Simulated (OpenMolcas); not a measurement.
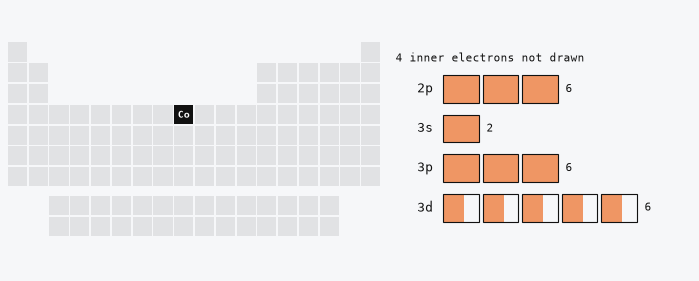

Figure 1. Left, the place of cobalt in the periodic table; right, the outer shells of the leading configuration of the lowest level: a box for each of the 2l + 1 orbitals, shaded by the share of the shell that is filled, with the electron count at the right.

# Multiconfigurational calculation for Co³⁺ (part 1 of 2)

- system: Co³⁺, among 6 point charges of −1 e at 2.12 Å, trigonal antiprism (D3d), axial distortion 1.06, whose field is part of the energies.
- method: state-averaged CASSCF, active space 6 electrons in the shell 3d, basis ANO-RCC-VDZP, DKH2 scalar Hamiltonian, spin-orbit coupling by RASSI with atomic mean-field integrals (OpenMolcas)

## The input
```
&GATEWAY
Coord
1

Co 0.0 0.0 0.0
Basis=ANO-RCC-VDZP
Group=XYZ
NoMove
AngMom=0.0 0.0 0.0
AMFI
XField
3 Angstrom 0
0.000000 1.798249 1.122809 -1.000000
1.557329 -0.899125 1.122809 -1.000000
1.557329 0.899125 -1.122809 -1.000000
&SEWARD
&RASSCF
FileOrb=start.orb
Symmetry=1
Spin=5
nActEl=6 0 0
Inactive=3 6
Ras2=5 0
CIRoot=5 5 1
SDav=5
CIMx=300
Iter=120 100
PrWF=0.3
OrbListing=Nothing
MaxOrb=0
>>> COPY $Project.JobIph JOB001
&RASSCF
FileOrb=start.orb
Symmetry=1
Spin=3
nActEl=6 0 0
Inactive=3 6
Ras2=5 0
CIRoot=45 45 1
SDav=45
CIMx=300
Iter=120 100
PrWF=0.3
OrbListing=Nothing
MaxOrb=0
>>> COPY $Project.JobIph JOB002
&RASSCF
FileOrb=start.orb
Symmetry=1
Spin=1
nActEl=6 0 0
Inactive=3 6
Ras2=5 0
CIRoot=50 50 1
SDav=50
CIMx=300
Iter=120 100
PrWF=0.3
OrbListing=Nothing
MaxOrb=0
>>> COPY $Project.JobIph JOB003
&RASSI
NrOfJobIphs=3 5 45 50
1 2 3 4 5
1 2 3 4 5 6 7 8 9 10 11 12 13 14 15 16 17 18 19 20 21 22 23 24 25 26 27
28 29 30 31 32 33 34 35 36 37 38 39 40 41 42 43 44 45
1 2 3 4 5 6 7 8 9 10 11 12 13 14 15 16 17 18 19 20 21 22 23 24 25 26 27
28 29 30 31 32 33 34 35 36 37 38 39 40 41 42 43 44 45 46 47 48 49 50
IphNames
JOB001
JOB002
JOB003
EJob
SpinOrbit
DIPRint=1.0
SOCoupling=1000.0
Subsets=2
Property=9
'ANGMOM' 1 'ANGMOM' 2 'ANGMOM' 3 'MLTPL  1' 1 'MLTPL  1' 2 'MLTPL  1' 3
'AMFI' 1 'AMFI' 2 'AMFI' 3
SOProperty=3
'ANGMOM' 1 'ANGMOM' 2 'ANGMOM' 3
```

The file start.orb holds starting orbitals from an earlier step. A driver script formed the levels outside the program, from RASSI's spin-orbit matrix and the active-space energies, averaged over the components of each term or state.

Launched with:
```bash
OMP_NUM_THREADS=1 MOLCAS_MEM=1689 MOLCAS_PROJECT=a pymolcas a.inp > a.log  # once for each step of the input, in one work folder
```

## Log (extracts)
```
--- SEWARD ---
Basis set label: CO.ANO-RCC...5S4P2D1F.

      Electronic valence basis set:
      ------------------
      Associated Effective Charge  27.000000 au
      Associated Actual Charge     27.000000 au
      Nuclear Model: Point charge

      Shell  nPrim  nBasis  Cartesian Spherical Contaminant
         s      21       5        X
         p      15       4        X
         d      10       2                 X
         f       6       1                 X
                  Relativistic Douglas-Kroll-Hess integrals:
                    - DKH order of Hamiltonian: 2
                    - DKH order of Properties : 0
                  Atomic mean-field integrals
--- RASSCF ---
Wave function specifications:
      -----------------------------

      Number of closed shell electrons          18
      Number of electrons in active shells       6
      Max number of holes in RAS1 space          0
      Max nr of electrons in RAS3 space          0
      Number of inactive orbitals                9
      Number of active orbitals                  5
      Number of secondary orbitals              20
      Spin quantum number                      2.0
      State symmetry                             1
Orbital specifications:
      -----------------------

      Symmetry species                           1   2
                                                ag  au
      Frozen orbitals                            0   0
      Inactive orbitals                          3   6
      Active orbitals                            5   0
      RAS1 orbitals                              0   0
      RAS2 orbitals                              5   0
      RAS3 orbitals                              0   0
      Secondary orbitals                         7  13
      Deleted orbitals                           0   0
      Number of basis functions                 15  19
      Number of CSFs                             5
      Number of root(s) required                 5
      Iter CI   SX   CI       RASSCF       Energy    max ROT     max BLB   max BLB  Level Ln srch  Step   QN
          iter iter root      energy       change     param      element    value   shift minimum  type update
 Nr of preliminary CI iterations:   1
      Total energies have been shifted. Add                -1000.00 au
        1   1    6    0  -394.00048515    0.00E+00   1.69E-01*   5  12 1  4.78E-01*  0.00   0.00    SX    NO
        2   1    6    0  -394.28188009   -2.81E-01* -7.26E-02    6  12 2  3.53E-01*  0.01   0.00    SX    NO
        3   1    5    0  -394.31366560   -3.18E-02*  5.51E-02    5  11 2 -1.62E-01*  0.00   0.00    SX    NO
        4   1    5    0  -394.32747854   -1.38E-02* -3.70E-02    6  12 2  1.21E-01*  0.00   0.00    SX    NO
        5   1    5    0  -394.33262219   -5.14E-03* -1.45E-02    5  11 2 -8.26E-02*  0.00   0.58    LS   YES
        6   1    4    0  -394.33823329   -5.61E-03* -1.39E-03    6  13 1  4.29E-03*  0.00   1.07    QN   YES
        7   1    4    0  -394.33826258   -2.93E-05*  3.99E-05    6  12 2  5.05E-04*  0.00   1.00    QN   YES
        8   1    3    0  -394.33826268   -1.02E-07*  2.14E-05    5  11 2  6.22E-05   0.00   1.13    QN   YES
        9   1    3    0  -394.33826268   -1.82E-09  -9.44E-06    6  10 1 -9.13E-06   0.00   0.87    QN   YES
      Convergence after  9 iterations
       10   1    3    0  -394.33826268   -9.09E-11  -9.44E-06    6  10 1  1.46E-06   0.00   0.87    QN   YES
      Natural orbitals and occupation numbers for root  1
      sym 1:   1.000000   1.000000   2.000000   1.000000   1.000000
      Natural orbitals and occupation numbers for root  2
      sym 1:   2.000000   1.000000   1.000000   1.000000   1.000000
      Natural orbitals and occupation numbers for root  3
      sym 1:   1.000000   1.000000   1.000000   1.000000   2.000000
::    RASSCF root number  1 Total energy:  -1394.34326195
::    RASSCF root number  2 Total energy:  -1394.34039081
::    RASSCF root number  3 Total energy:  -1394.34039079
::    RASSCF root number  4 Total energy:  -1394.33363493
::    RASSCF root number  5 Total energy:  -1394.33363493
--- RASSCF ---
Wave function specifications:
      -----------------------------

      Number of closed shell electrons          18
      Number of electrons in active shells       6
      Max number of holes in RAS1 space          0
      Max nr of electrons in RAS3 space          0
      Number of inactive orbitals                9
      Number of active orbitals                  5
      Number of secondary orbitals              20
      Spin quantum number                      1.0
      State symmetry                             1
Orbital specifications:
      -----------------------

      Symmetry species                           1   2
                                                ag  au
      Frozen orbitals                            0   0
      Inactive orbitals                          3   6
      Active orbitals                            5   0
      RAS1 orbitals                              0   0
      RAS2 orbitals                              5   0
      RAS3 orbitals                              0   0
      Secondary orbitals                         7  13
      Deleted orbitals                           0   0
      Number of basis functions                 15  19
      Number of CSFs                            45
      Number of root(s) required                45
      Iter CI   SX   CI       RASSCF       Energy    max ROT     max BLB   max BLB  Level Ln srch  Step   QN
          iter iter root      energy       change     param      element    value   shift minimum  type update
 Nr of preliminary CI iterations:   1
      Total energies have been shifted. Add                -1000.00 au
        1   1    4    0  -394.15896529    0.00E+00   9.82E-03    6  13 1 -2.00E-02*  0.00   0.00    SX    NO
        2   1    5    0  -394.15950382   -5.39E-04* -5.06E-03    6  11 2 -2.10E-02*  0.00   0.00    SX    NO
        3   1    5    0  -394.15963201   -1.28E-04* -3.93E-03    6  11 2  1.23E-02*  0.00   0.00    SX    NO
        4   1    5    0  -394.15969426   -6.22E-05* -2.80E-03    6  11 2 -9.27E-03*  0.00   0.00    SX    NO
        5   1    5    0  -394.15972705   -3.28E-05* -1.16E-03    6  11 2  6.63E-03*  0.00   0.58    LS   YES
        6   1    3    0  -394.15976229   -3.52E-05*  8.97E-06    6  13 1 -2.81E-05   0.00   1.01    QN   YES
        7   1    2    0  -394.15976229   -1.45E-09   4.24E-07    4  12 2 -3.11E-06   0.00   1.04    QN   YES
      Convergence after  7 iterations
        8   1    2    0  -394.15976229   -1.21E-11   4.24E-07    5  10 2 -3.95E-07   0.00   1.04    QN   YES
      Natural orbitals and occupation numbers for root  1
      sym 1:   1.557694   0.718721   1.389204   0.916186   1.418195
      Natural orbitals and occupation numbers for root  2
      sym 1:   1.437904   1.555814   0.912662   0.722131   1.371489
      Natural orbitals and occupation numbers for root  3
      sym 1:   1.418074   0.790395   1.583063   0.790396   1.418073
::    RASSCF root number  1 Total energy:  -1394.22597856
::    RASSCF root number  2 Total energy:  -1394.22597856
::    RASSCF root number  3 Total energy:  -1394.22574537
::    RASSCF root number  4 Total energy:  -1394.22435417
::    RASSCF root number  5 Total energy:  -1394.22435417
::    RASSCF root number  6 Total energy:  -1394.22384555
::    RASSCF root number  7 Total energy:  -1394.22073971
::    RASSCF root number  8 Total energy:  -1394.22073971
::    RASSCF root number  9 Total energy:  -1394.21963048
::    RASSCF root number 10 Total energy:  -1394.21963047
::    RASSCF root number 11 Total energy:  -1394.21955468
::    RASSCF root number 12 Total energy:  -1394.21020157
::    RASSCF root number 13 Total energy:  -1394.21000800
::    RASSCF root number 14 Total energy:  -1394.21000800
::    RASSCF root number 15 Total energy:  -1394.20451694
::    RASSCF root number 16 Total energy:  -1394.20451694
::    RASSCF root number 17 Total energy:  -1394.20414831
::    RASSCF root number 18 Total energy:  -1394.20324275
::    RASSCF root number 19 Total energy:  -1394.20301374
::    RASSCF root number 20 Total energy:  -1394.20301374
::    RASSCF root number 21 Total energy:  -1394.20258621
::    RASSCF root number 22 Total energy:  -1394.19439790
::    RASSCF root number 23 Total energy:  -1394.19401779
::    RASSCF root number 24 Total energy:  -1394.19401779
::    RASSCF root number 25 Total energy:  -1394.19072158
::    RASSCF root number 26 Total energy:  -1394.19072158
::    RASSCF root number 27 Total energy:  -1394.18873228
::    RASSCF root number 28 Total energy:  -1394.18873228
::    RASSCF root number 29 Total energy:  -1394.18858079
::    RASSCF root number 30 Total energy:  -1394.18788906
--- RASSCF ---
Wave function specifications:
      -----------------------------

      Number of closed shell electrons          18
      Number of electrons in active shells       6
      Max number of holes in RAS1 space          0
      Max nr of electrons in RAS3 space          0
      Number of inactive orbitals                9
      Number of active orbitals                  5
      Number of secondary orbitals              20
      Spin quantum number                      0.0
      State symmetry                             1
Orbital specifications:
      -----------------------

      Symmetry species                           1   2
                                                ag  au
      Frozen orbitals                            0   0
      Inactive orbitals                          3   6
      Active orbitals                            5   0
      RAS1 orbitals                              0   0
      RAS2 orbitals                              5   0
      RAS3 orbitals                              0   0
      Secondary orbitals                         7  13
      Deleted orbitals                           0   0
      Number of basis functions                 15  19
      Number of CSFs                            50
      Number of root(s) required                50
      Iter CI   SX   CI       RASSCF       Energy    max ROT     max BLB   max BLB  Level Ln srch  Step   QN
          iter iter root      energy       change     param      element    value   shift minimum  type update
 Nr of preliminary CI iterations:   1
      Total energies have been shifted. Add                -1000.00 au
        1   1    4    0  -394.07091003    0.00E+00   4.17E-03    7  11 1  8.79E-03*  0.00   0.00    SX    NO
        2   1    5    0  -394.07104392   -1.34E-04* -2.11E-03    5  10 2 -1.05E-02*  0.00   0.00    SX    NO
        3   1    5    0  -394.07107563   -3.17E-05* -1.65E-03    5  10 2  6.18E-03*  0.00   0.00    SX    NO
        4   1    5    0  -394.07109129   -1.57E-05*  1.18E-03    6  11 2 -4.67E-03*  0.00   0.00    SX    NO
        5   1    4    0  -394.07109953   -8.23E-06*  4.92E-04    6  11 2  3.35E-03*  0.00   0.58    LS   YES
        6   1    3    0  -394.07110852   -9.00E-06* -2.68E-06    7  11 1  7.82E-06   0.00   1.00    QN   YES
        7   1    2    0  -394.07110852   -2.07E-10  -2.21E-07    5  10 2 -1.99E-06   0.00   1.10    QN   YES
      Convergence after  7 iterations
        8   1    2    0  -394.07110852   -1.14E-12  -2.21E-07    6  11 2 -7.95E-08   0.00   1.10    QN   YES
      Natural orbitals and occupation numbers for root  1
      sym 1:   1.864761   1.649232   1.649232   0.418387   0.418387
      Natural orbitals and occupation numbers for root  2
      sym 1:   1.317035   1.317034   1.944094   0.710918   0.710919
      Natural orbitals and occupation numbers for root  3
      sym 1:   1.699360   1.174286   1.780469   0.487978   0.857908
::    RASSCF root number  1 Total energy:  -1394.17175721
::    RASSCF root number  2 Total energy:  -1394.17048300
::    RASSCF root number  3 Total energy:  -1394.16824920
::    RASSCF root number  4 Total energy:  -1394.16824920
::    RASSCF root number  5 Total energy:  -1394.16689672
::    RASSCF root number  6 Total energy:  -1394.16626433
::    RASSCF root number  7 Total energy:  -1394.16626433
::    RASSCF root number  8 Total energy:  -1394.16168549
::    RASSCF root number  9 Total energy:  -1394.16163050
::    RASSCF root number 10 Total energy:  -1394.16163050
::    RASSCF root number 11 Total energy:  -1394.16084620
::    RASSCF root number 12 Total energy:  -1394.16084619
::    RASSCF root number 13 Total energy:  -1394.16041289
::    RASSCF root number 14 Total energy:  -1394.15704951
::    RASSCF root number 15 Total energy:  -1394.15556160
::    RASSCF root number 16 Total energy:  -1394.15556160
::    RASSCF root number 17 Total energy:  -1394.15526303
::    RASSCF root number 18 Total energy:  -1394.15414714
::    RASSCF root number 19 Total energy:  -1394.15414714
::    RASSCF root number 20 Total energy:  -1394.15016418
::    RASSCF root number 21 Total energy:  -1394.14964847
::    RASSCF root number 22 Total energy:  -1394.14964847
::    RASSCF root number 23 Total energy:  -1394.12383545
::    RASSCF root number 24 Total energy:  -1394.11237140
::    RASSCF root number 25 Total energy:  -1394.11237139
::    RASSCF root number 26 Total energy:  -1394.10890384
::    RASSCF root number 27 Total energy:  -1394.10528696
::    RASSCF root number 28 Total energy:  -1394.10528696
::    RASSCF root number 29 Total energy:  -1394.07616807
::    RASSCF root number 30 Total energy:  -1394.07596261
```

(Continued in part 2.) Outcome of the run: converged.

The OpenMolcas run behind this took 25 s of wall time on one thread of Arm Neoverse V1. The host was shared with other jobs.
